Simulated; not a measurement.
# Run report: LiGdSe₂, geometry relaxation (part 1 of 3)

System: LiGdSe₂ (P1, 16 atoms in the cell).
Method: DFT PBE+U, scalar-relativistic, plane waves, PAW, Ueff = 5 eV on Gd f, spin-polarised.

The structure derives from a Materials Project entry. It belongs to a series of runs on one base structure; here: the perfect supercell shaken and relaxed. Figures and captions count atoms from 1; the log counts them from 0 in places.

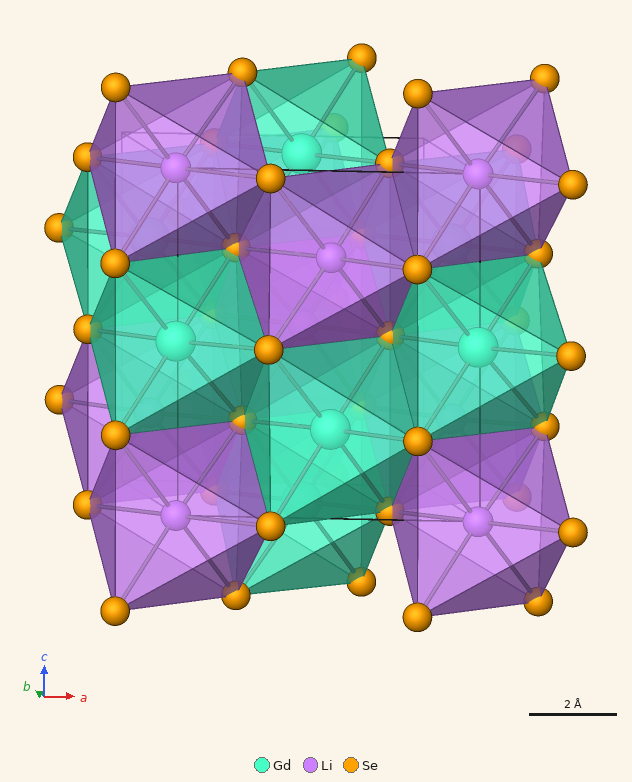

**Figure 1.** The structure as given in the input (polyhedral view of the cell of the calculation, seen slightly off an axis; polyhedra are completed across the faces of the cell). An atom can appear more than once, as a periodic image.

The input
```yaml
crystal:
  lattice:
    - [2.8744386584, -2.8744386584, 5.8493376965]
    - [2.8744386584, -2.8744386584, -5.8493376965]
    - [5.7488773168, 5.7488773168, 0.0]
  atoms:
    - { symbol: Gd, position: [0.5051370011, 0.5099586572, -0.0021112233], spin: 7.69 }
    - { symbol: Gd, position: [-0.0043443357, 0.0092619053, 0.5005866011], spin: 7.69 }
    - { symbol: Gd, position: [0.5047564491, 0.9974371276, 0.2569295121], spin: 7.69 }
    - { symbol: Gd, position: [-0.0014845611, 0.4987088952, 0.7483350869], spin: 7.69 }
    - { symbol: Li, position: [-0.0047722212, 0.0078706096, -0.0008631505] }
    - { symbol: Li, position: [0.5070999688, 0.4974720748, 0.5066302779] }
    - { symbol: Li, position: [-0.0014542119, 0.4997049779, 0.2447736197] }
    - { symbol: Li, position: [0.5086837088, 0.0058529362, 0.7498470689] }
    - { symbol: Se, position: [0.254136091, 0.7458469229, 0.5067334049] }
    - { symbol: Se, position: [0.7494525307, 0.2556086637, 4.19595e-05] }
    - { symbol: Se, position: [0.7517117148, 0.2597018024, 0.5047179429] }
    - { symbol: Se, position: [0.2601367617, 0.7445452038, -0.0002021955] }
    - { symbol: Se, position: [0.2608724456, 0.2505505974, 0.2532456486] }
    - { symbol: Se, position: [0.7456268146, 0.7438997911, 0.7466931258] }
    - { symbol: Se, position: [0.7491707884, 0.7541417964, 0.2515395187] }
    - { symbol: Se, position: [0.2392917089, 0.2521852117, 0.7490274842] }
basis:
  ecutwfc: 420
  xc_grid: 2
kpoints:
  mp_grid: { grid: [2, 2, 2], shift: [0.5, 0.5, 0.5] }
hamiltonian:
  xc: pbe
  hubbard: { sites: [{ species: Gd, l: f, u_eff: 5.0 }] }
scf:
  occupations: { method: gaussian, width: 0.02 }
  lower_state_search: "off"
output:
  forces: true
  stress: false
  eigenvalues: true
  populations: true
  hubbard: { sites: [{ species: Gd, l: f }] }
magnetization:
  spin_polarized: true
relax:
  adjacent_minimum: "off"
  f_tol: 0.03
  max_steps: 25
```

Hardware: 8 threads of AMD EPYC (Zen 3), 32 GiB of memory available, shared host.

Command:
```bash
dft run input.yaml --threads 8 --pin off --max-ram 14336MiB --backend cpu --events-out ev --progress --plain --runs-dir out
```

What the program printed
```
Gd: projections on atomic orbitals take those of the free atom [Kr 4d10] 4f7 5s2 5p6 5d1 6s2, of charge +0.00 (hamiltonian.pseudopotentials.projection_atoms); the dataset's partial waves leave at most 2.5e-4 of an orbital's norm unspanned inside its sphere
Li: projections on atomic orbitals take those of the free atom 1s2 2s1, of charge +0.00 (hamiltonian.pseudopotentials.projection_atoms); the dataset's partial waves leave at most 8.9e-11 of an orbital's norm unspanned inside its sphere
Se: projections on atomic orbitals take those of the free atom [Ar] 3d10 4s2 4p4, of charge +0.00 (hamiltonian.pseudopotentials.projection_atoms); the dataset's partial waves leave at most 2.3e-6 of an orbital's norm unspanned inside its sphere
Engine: dft, x86_64-unknown-linux-gnu
Pseudopotentials: kind: paw
Pseudopotential: Gd, paw, valence charge 18, recommended cutoff 420 eV (normal), Gd.paw
Pseudopotential: Li, paw, valence charge 3, recommended cutoff 420 eV (normal), Li.paw
Pseudopotential: Se, paw, valence charge 16, recommended cutoff 420 eV (normal), Se.paw
Functional definition: PBE
  parameter kappa = 0.804
  parameter beta = 0.06672455060314922
  exchange = pbe_x(kappa = kappa, mu = beta*pi^2/3)
  correlation = pbe_c(beta = beta)
Crystal: 16 atoms, lattice volume = 386.636 Å³
Basis set: ecut = 420 eV, 7553 PW (Γ), exchange–correlation on 96×96×120 points (8 copies of the dense FFT grid, shifted against one another)
Bands: 146, of which v1, the nominal top of the filled ones, is band 106 counted from 1 (105 counted from 0)
Symmetry: 1 space group operations
Space group: P1 (ITA 1), of the structure as read, at distance tolerance 7.3e-5 Å
Magnetic group: BNS 1.1 (UNI 1), of the structure as read, at distance tolerance 7.3e-5 Å
k-points: 4 of 8 (time reversal used)
Non-local potential: Gd, projectors of the file, l = 0: 3, l = 1: 2, l = 2: 2, l = 3: 3
Non-local potential: Li, projectors of the file, l = 0: 3, l = 1: 2, l = 2: 1
Non-local potential: Se, projectors of the file, l = 0: 2, l = 1: 2, l = 2: 3, l = 3: 1
PAW form: soft (Blöchl's): semilocal exchange-correlation on the pseudo side does not see the compensation charge
PAW one-centre angular grid: Gd, 590 points (default); XC on 64 Gauss nodes
PAW one-centre angular grid: Li, 110 points (default); XC on 64 Gauss nodes
PAW one-centre angular grid: Se, 590 points (default); XC on 64 Gauss nodes
Initial density: superposition of atomic densities (chi_scale 0.1, normalization cell, long waves kept (reshape's long-wave potential 0.01 eV rms))
Starting moments: Σ|m| = 30.76 μB on 4 of 16 sites
Initial wavefunctions: pseudopotential atomic-orbital guess
Functional: x = pbe(κ = 0.804, μ = 0.2195149727645171), c = pbe(β = 0.06672455060314922)
SCF iter   1: F=—  HF=-81928.961602 eV  |F-HF|=—  |Δ(HF+E_count)|=         —  Δρ=2.53e-1 (↑1.53e-1 ↓2.53e-1)  dr2=7.62e2  dr2_m=3.19e1  M=15.816 μB ∫|m|=16.273 μB  β_m=0.30  ethr=3.10e-3  ⟨swp⟩=6.0  Hψ=4159  notcnv=0  defer=12
preconditioner: auto → Kerker (q_TF=auto, 2.468 Å⁻¹)  [metal: Δε(μ)=0.001 eV  Ē_g=8.235 eV  σ=0.020 eV  W_gap=0.01  n_scr=96 (ndim 8)  ℏωp=18.1 eV  f_vac=0.000  D(μ)=134.10/eV (n_scr^D=3228)]
spin=Collinear: Kerker preconditioning applied to the charge; magnetization (m = ρ↑ − ρ↓) channel mixes plain (no charge-response kernel on spin).
SCF iter   2: F=—  HF=-82015.517894 eV  |F-HF|=—  |Δ(HF+E_count)|=    8.66e1  Δρ=3.67e-1 (↑3.67e-1 ↓2.04e-1)  dr2=1.27e3  dr2_m=6.26e1  M=19.733 μB ∫|m|=19.921 μB  β_m=0.30  ethr=3.10e-3  ⟨swp⟩=13.5  Hψ=5409  notcnv=0  defer=174
preconditioner: auto → Resta (q_TF=auto, 2.468 Å⁻¹)  ε∞=4.7  [insulator: Δε(μ)=0.047 eV  Ē_g=9.394 eV  σ=0.020 eV  W_gap=0.53  n_scr=96 (ndim 8)  ℏωp=18.1 eV  f_vac=0.000  D(μ)=19.22/eV (n_scr^D=184)  ε∞_Penn≈4.7]
spin=Collinear: Resta preconditioning applied to the charge; magnetization (m = ρ↑ − ρ↓) channel mixes plain (no charge-response kernel on spin).
SCF iter   3: F=—  HF=-81919.936449 eV  |F-HF|=—  |Δ(HF+E_count)|=    9.56e1  Δρ=1.82e-1 (↑1.34e-1 ↓1.82e-1)  dr2=1.48e1  dr2_m=8.65e1  M=28.000 μB ∫|m|=29.193 μB  β_m=1.00  ethr=3.10e-3  ⟨swp⟩=5.9  Hψ=2836  notcnv=0  defer=179
SCF iter   4: F=—  HF=-81900.746913 eV  |F-HF|=—  |Δ(HF+E_count)|=    1.92e1  Δρ=3.46e-2 (↑1.22e-2 ↓3.46e-2)  dr2=5.07e0  dr2_m=7.67e-1  M=28.000 μB ∫|m|=29.098 μB  β_m=1.00  ethr=3.10e-3  ⟨swp⟩=6.0  Hψ=2843  notcnv=0  defer=165
SCF iter   5: F=—  HF=-81911.832986 eV  |F-HF|=—  |Δ(HF+E_count)|=    1.11e1  Δρ=9.26e-3 (↑7.04e-3 ↓9.26e-3)  dr2=7.36e-1  dr2_m=3.60e-2  M=28.000 μB ∫|m|=28.813 μB  β_m=0.30  ethr=2.39e-3  ⟨swp⟩=5.2  Hψ=2416  notcnv=0  defer=178
Mixer restart at iter 5: flushing history
spin-set hold released at iteration 5 (site moments contracting): the magnetisation degrees of freedom join the quasi-Newton model from the next iteration; the mixer history was flushed
SCF iter   6: F=—  HF=-81919.546860 eV  |F-HF|=—  |Δ(HF+E_count)|=    7.71e0  Δρ=6.17e-3 (↑4.90e-3 ↓6.17e-3)  dr2=3.17e-1  dr2_m=9.43e-3  M=28.000 μB ∫|m|=28.818 μB  β_m=0.65  ethr=3.47e-4  ⟨swp⟩=4.6  Hψ=2166  notcnv=0  defer=178
SCF iter   7: F=—  HF=-81926.484528 eV  |F-HF|=—  |Δ(HF+E_count)|=    6.94e0  Δρ=4.24e-3 (↑4.24e-3 ↓2.18e-3)  dr2=1.65e-1  dr2_m=8.27e-3  M=28.000 μB ∫|m|=28.776 μB  β_m=0.55  ethr=1.49e-4  ⟨swp⟩=5.9  Hψ=2991  notcnv=0  defer=164
SCF iter   8: F=—  HF=-81926.376501 eV  |F-HF|=—  |Δ(HF+E_count)|=   1.08e-1  Δρ=1.42e-3 (↑1.42e-3 ↓8.93e-4)  dr2=9.07e-3  dr2_m=2.23e-3  M=28.000 μB ∫|m|=28.778 μB  β_m=0.71  ethr=7.77e-5  ⟨swp⟩=6.6  Hψ=2182  notcnv=0  defer=164
SCF iter   9: F=—  HF=-81926.378501 eV  |F-HF|=—  |Δ(HF+E_count)|=   2.00e-3  Δρ=3.62e-4 (↑3.62e-4 ↓3.47e-4)  dr2=1.25e-3  dr2_m=1.49e-4  M=28.000 μB ∫|m|=28.777 μB  β_m=0.86  ethr=4.28e-6  ⟨swp⟩=2.6  Hψ=1827  notcnv=0  defer=164
SCF iter  10: F=—  HF=-81926.379382 eV  |F-HF|=—  |Δ(HF+E_count)|=   8.81e-4  Δρ=8.45e-5 (↑8.45e-5 ↓7.57e-5)  dr2=1.11e-4  dr2_m=2.50e-6  M=28.000 μB ∫|m|=28.775 μB  β_m=0.90  ethr=5.88e-7  ⟨swp⟩=2.2  Hψ=1646  notcnv=0  defer=164
SCF iter  11: F=—  HF=-81926.379453 eV  |F-HF|=—  |Δ(HF+E_count)|=   7.16e-5  Δρ=8.01e-5 (↑8.01e-5 ↓5.24e-5)  dr2=7.24e-5  dr2_m=1.10e-6  M=28.000 μB ∫|m|=28.775 μB  β_m=0.81  ethr=5.25e-8  ⟨swp⟩=2.4  Hψ=2024  notcnv=0  defer=164
SCF iter  12: F=-81926.379441 eV  HF=-81926.379451 eV  |F-HF|=1.04e-5  |Δ(HF+E_count)|=   2.36e-6  Δρ=2.44e-5 (↑2.44e-5 ↓1.81e-5)  dr2=9.63e-6  dr2_m=1.39e-7  M=28.000 μB ∫|m|=28.775 μB  ethr=1.06e-8  ⟨swp⟩=12.8  Hψ=6792  notcnv=0
SCF 1 converged in 12 iterations: F = -81926.379441 eV  dr2 = 9.63e-6
  greatest PAW one-centre occupation: 1.000 electrons in one spin orbital (limit 2), on the Se atom at site 13 (counted from 0), in its partial waves of l = 2
relax step   1: F+E_penalty+E_count = -81926.37944065 eV  Δ(F+E_penalty+E_count) = +0.000e0 eV  max|allowed force component| = 5.343e-1 eV/Å  Δτ_max = 0.0000 Å  (12 SCF iters, dr2 threshold 2.25e-5 eV, accepted)
Initial density: handed on by an earlier stage of this run
Starting moments: Σ|m| = 30.76 μB on 4 of 16 sites; this step starts from the density that it was given
Initial wavefunctions: those handed on with the density
iter 1 solved again at ethr=3.19e-4 eV; its pass at ethr=3.10e-3 eV (dr2=6.76e-1 eV) is discarded
SCF iter   1: F=—  HF=-81922.019008 eV  |F-HF|=—  |Δ(HF+E_count)|=         —  Δρ=5.92e-2 (↑5.33e-2 ↓5.92e-2)  dr2=6.75e-1  dr2_m=1.11e1  M=28.000 μB ∫|m|=28.802 μB  β_m=0.30  ethr=3.19e-4  ⟨swp⟩=1.4  Hψ=4611  notcnv=0  defer=158
preconditioner: auto → Resta (q_TF=auto, 2.468 Å⁻¹)  ε∞=4.9  [insulator: Δε(μ)=1.947 eV  Ē_g=9.199 eV  σ=0.020 eV  W_gap=1.00  n_scr=96 (ndim 8)  ℏωp=18.1 eV  f_vac=0.003  D(μ)=0.00/eV (n_scr^D=0)  ε∞_Penn≈4.9]
spin=Collinear: Resta preconditioning applied to the charge; magnetization (m = ρ↑ − ρ↓) channel mixes plain (no charge-response kernel on spin).
SCF iter   2: F=—  HF=-81924.036863 eV  |F-HF|=—  |Δ(HF+E_count)|=    2.02e0  Δρ=4.30e-2 (↑3.85e-2 ↓4.30e-2)  dr2=3.03e-1  dr2_m=5.82e0  M=28.000 μB ∫|m|=28.789 μB  β_m=0.65  ethr=3.19e-4  ⟨swp⟩=2.5  Hψ=1674  notcnv=0  defer=158
SCF iter   3: F=—  HF=-81926.268895 eV  |F-HF|=—  |Δ(HF+E_count)|=    2.23e0  Δρ=7.78e-4 (↑7.78e-4 ↓7.50e-4)  dr2=3.63e-3  dr2_m=1.15e-3  M=28.000 μB ∫|m|=28.768 μB  β_m=0.73  ethr=1.43e-4  ⟨swp⟩=4.2  Hψ=2125  notcnv=0  defer=162
SCF iter   4: F=—  HF=-81926.268294 eV  |F-HF|=—  |Δ(HF+E_count)|=   6.00e-4  Δρ=3.93e-4 (↑3.93e-4 ↓2.73e-4)  dr2=1.21e-3  dr2_m=1.14e-4  M=28.000 μB ∫|m|=28.767 μB  β_m=0.67  ethr=1.71e-6  ⟨swp⟩=3.0  Hψ=2390  notcnv=0  defer=165
SCF iter   5: F=—  HF=-81926.267365 eV  |F-HF|=—  |Δ(HF+E_count)|=   9.30e-4  Δρ=1.19e-4 (↑1.19e-4 ↓1.04e-4)  dr2=1.12e-4  dr2_m=1.91e-5  M=28.000 μB ∫|m|=28.767 μB  β_m=0.70  ethr=5.71e-7  ⟨swp⟩=2.5  Hψ=2052  notcnv=0  defer=165
SCF iter   6: F=—  HF=-81926.267396 eV  |F-HF|=—  |Δ(HF+E_count)|=   3.17e-5  Δρ=3.45e-5 (↑3.45e-5 ↓3.39e-5)  dr2=1.92e-5  dr2_m=9.26e-7  M=28.000 μB ∫|m|=28.768 μB  β_m=0.85  ethr=5.27e-8  ⟨swp⟩=2.0  Hψ=1647  notcnv=0  defer=165
SCF iter   7: F=-81926.267405 eV  HF=-81926.267408 eV  |F-HF|=3.09e-6  |Δ(HF+E_count)|=   1.20e-5  Δρ=1.15e-5 (↑1.14e-5 ↓1.15e-5)  dr2=3.54e-6  dr2_m=3.78e-8  M=28.000 μB ∫|m|=28.768 μB  ethr=8.41e-9  ⟨swp⟩=12.9  Hψ=5764  notcnv=0
SCF 2 converged in 7 iterations: F = -81926.267405 eV  dr2 = 3.54e-6
  greatest PAW one-centre occupation: 1.000 electrons in one spin orbital (limit 2), on the Se atom at site 8 (counted from 0), in its partial waves of l = 2
relax step   2: F+E_penalty+E_count = -81926.26740537 eV  Δ(F+E_penalty+E_count) = +1.120e-1 eV  max|allowed force component| = 1.242e0 eV/Å  Δτ_max = 0.1940 Å  (7 SCF iters, dr2 threshold 1.78e-5 eV, rejected (line search))
SCF iter   1: F=—  HF=-81924.890667 eV  |F-HF|=—  |Δ(HF+E_count)|=         —  Δρ=3.79e-2 (↑3.40e-2 ↓3.79e-2)  dr2=2.28e-1  dr2_m=4.53e0  M=28.000 μB ∫|m|=28.774 μB  β_m=0.30  ethr=1.14e-3  ⟨swp⟩=3.6  Hψ=2635  notcnv=0  defer=145
preconditioner: auto → Resta (q_TF=auto, 2.468 Å⁻¹)  ε∞=4.9  [insulator: Δε(μ)=2.141 eV  Ē_g=9.202 eV  σ=0.020 eV  W_gap=1.00  n_scr=96 (ndim 8)  ℏωp=18.1 eV  f_vac=0.002  D(μ)=0.00/eV (n_scr^D=0)  ε∞_Penn≈4.9]
spin=Collinear: Resta preconditioning applied to the charge; magnetization (m = ρ↑ − ρ↓) channel mixes plain (no charge-response kernel on spin).
SCF iter   2: F=—  HF=-81925.648884 eV  |F-HF|=—  |Δ(HF+E_count)|=   7.58e-1  Δρ=2.74e-2 (↑2.45e-2 ↓2.74e-2)  dr2=1.05e-1  dr2_m=2.37e0  M=28.000 μB ∫|m|=28.772 μB  β_m=0.65  ethr=1.08e-4  ⟨swp⟩=2.5  Hψ=2007  notcnv=0  defer=172
SCF iter   3: F=—  HF=-81926.521319 eV  |F-HF|=—  |Δ(HF+E_count)|=   8.72e-1  Δρ=5.50e-4 (↑4.96e-4 ↓5.50e-4)  dr2=2.31e-3  dr2_m=5.64e-4  M=28.000 μB ∫|m|=28.767 μB  β_m=0.74  ethr=4.93e-5  ⟨swp⟩=3.8  Hψ=2312  notcnv=0  defer=172
SCF iter   4: F=—  HF=-81926.520785 eV  |F-HF|=—  |Δ(HF+E_count)|=   5.34e-4  Δρ=2.54e-4 (↑2.54e-4 ↓1.84e-4)  dr2=6.43e-4  dr2_m=4.87e-5  M=28.000 μB ∫|m|=28.767 μB  β_m=0.69  ethr=1.09e-6  ⟨swp⟩=2.8  Hψ=1761  notcnv=0  defer=172
SCF iter   5: F=—  HF=-81926.520401 eV  |F-HF|=—  |Δ(HF+E_count)|=   3.83e-4  Δρ=7.04e-5 (↑7.04e-5 ↓5.94e-5)  dr2=4.54e-5  dr2_m=5.94e-6  M=28.000 μB ∫|m|=28.767 μB  β_m=0.70  ethr=3.03e-7  ⟨swp⟩=2.2  Hψ=1793  notcnv=0  defer=172
SCF iter   6: F=—  HF=-81926.520738 eV  |F-HF|=—  |Δ(HF+E_count)|=   3.36e-4  Δρ=2.26e-5 (↑2.18e-5 ↓2.26e-5)  dr2=9.41e-6  dr2_m=3.82e-7  M=28.000 μB ∫|m|=28.767 μB  β_m=0.85  ethr=2.14e-8  ⟨swp⟩=2.0  Hψ=2009  notcnv=0  defer=172
SCF iter   7: F=—  HF=-81926.520742 eV  |F-HF|=—  |Δ(HF+E_count)|=   4.24e-6  Δρ=6.93e-6 (↑6.93e-6 ↓5.81e-6)  dr2=1.19e-6  dr2_m=1.20e-8  M=28.000 μB ∫|m|=28.767 μB  β_m=0.86  ethr=4.44e-9  ⟨swp⟩=2.0  Hψ=1427  notcnv=0  defer=172
SCF iter   8: F=—  HF=-81926.520742 eV  |F-HF|=—  |Δ(HF+E_count)|=   2.22e-7  Δρ=3.60e-6 (↑3.60e-6 ↓2.47e-6)  dr2=2.25e-7  dr2_m=3.11e-9  M=28.000 μB ∫|m|=28.767 μB  β_m=0.77  ethr=5.62e-10  ⟨swp⟩=2.0  Hψ=1844  notcnv=0  defer=172
SCF iter   9: F=-81926.520742 eV  HF=-81926.520742 eV  |F-HF|=5.01e-9  |Δ(HF+E_count)|=   6.16e-8  Δρ=1.01e-6 (↑9.38e-7 ↓1.01e-6)  dr2=1.99e-8  dr2_m=7.66e-10  M=28.000 μB ∫|m|=28.767 μB  ethr=4.72e-11  ⟨swp⟩=12.2  Hψ=5634  notcnv=0
SCF 3 converged in 9 iterations: F = -81926.520742 eV  dr2 = 1.99e-8
relax step   3: F+E_penalty+E_count = -81926.52074201 eV  Δ(F+E_penalty+E_count) = -1.413e-1 eV  max|allowed force component| = 5.039e-2 eV/Å  Δτ_max = 0.0970 Å  (9 SCF iters, accepted)
```

The PBE+U relaxation behind this (16 atoms in its input) took 38 s of wall time on 8 threads of AMD EPYC 7R43 (Zen 3). The machine was shared, and the program was a development build.
